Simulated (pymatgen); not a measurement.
# Sr₂NiMoO₆: X-ray and neutron lines compared

Sr₂NiMoO₆, cubic, space group Fm3̄m (No. 225), a = 7.878 Å. Both patterns were computed from this one structure by kinematic theory, for Cu Kα radiation (1.5418 Å) and neutrons of 2.41 Å (nuclear scattering alone). The axis d doesn’t depend on the wavelength, so lines of the same planes stand at the same place.

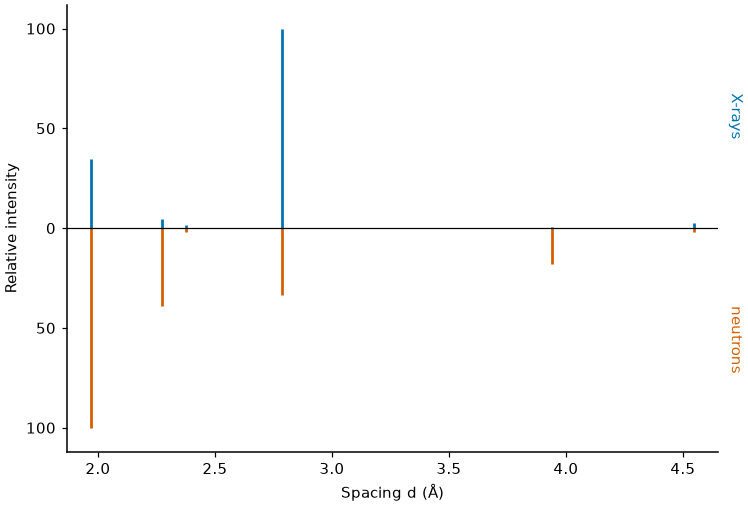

In the range that both cover, (220) (d = 2.785 Å) is the strongest line with X-rays and (400) (d = 1.970 Å) with neutrons. (400) goes from 35 % with X-rays to 100 % with neutrons. (220) goes from 100 % with X-rays to 33 % with neutrons. X-rays scatter from electrons, so Mo with 42 of them outweighs O with 8, and the atoms' scattering falls off towards small d. Neutrons scatter from nuclei, without such a fall-off, and with scattering lengths that have nothing to do with the number of electrons: 6.7 fm for Mo, 7.0 fm for Sr, 10.3 fm for Ni and 5.8 fm for O. The X-ray pattern was computed with B factors of 0.3 to 0.5 Å², the neutron pattern with B factors of 0.7 to 1.1 Å². Both patterns are scaled to their strongest line in the range shown; lines under about 0.5 % are missing.

Measured cost of the runs behind these results (pymatgen, Sr2NiMoO6), all on 1 thread of Intel Xeon Platinum 8259CL at 2.50GHz (Skylake/Cascade Lake), shared host:

| run | wall time |
| --- | --- |
| X-ray powder pattern | 2.2 s |
| neutron powder pattern | 2.3 s |
